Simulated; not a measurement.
# HfSeS: absorption of a single sheet

A sheet of HfSeS, a = 3.711 Å in the plane. Its cell was built from a single layer of ZrSeS, with all Zr replaced by Hf. The run used PBE, for independent particles, on a mesh of 27 × 27 × 1 k-points, with Gaussian lines of 0.17 eV full width. The curve is for a free sheet in a vacuum, with light falling on it at a right angle.

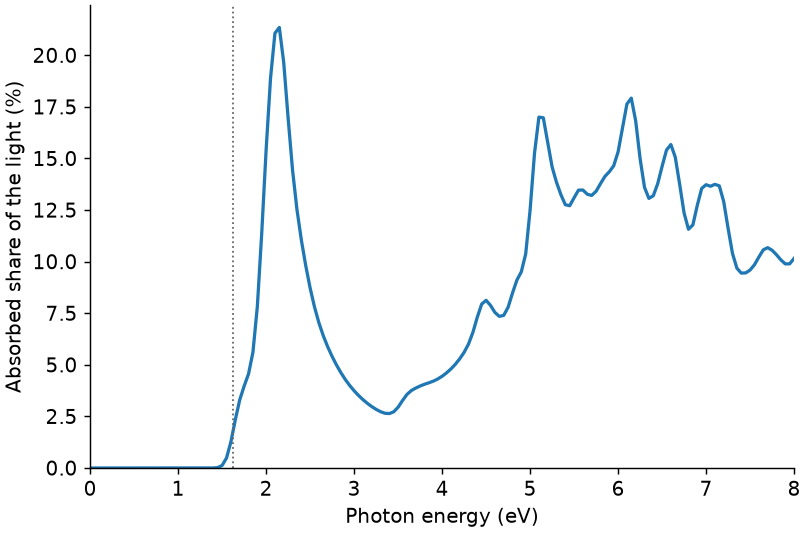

The dotted line marks the smallest vertical gap on the mesh, 1.63 eV. In the range drawn absorption is strongest at 2.1 eV, where the sheet takes up 21.3 % of the light. At 3 eV it absorbs 3.7 %.

The attraction between electron and hole, which binds excitons especially strongly in sheets, is left out. Local fields are left out too. The smallest gap of all, 0.84 eV on the mesh, is indirect; the weak absorption that sets in there needs phonons and is missing here. Two errors of the gap work against each other: PBE as a rule makes it too small, and leaving out spin–orbit coupling, which is sizeable for Hf, as a rule makes it too large. Whether the sheet is stable in this form isn't tested.

Unless a measurement is named, the values are calculated.

Measured cost: 2.8 min on 4 threads of AMD EPYC 7R13 (Zen 3), shared host (SCF and optical response, PBE, HfSeS, 3 atoms, k-mesh 14×14×1, cutoff 420 eV, dense mesh 27×27×1).
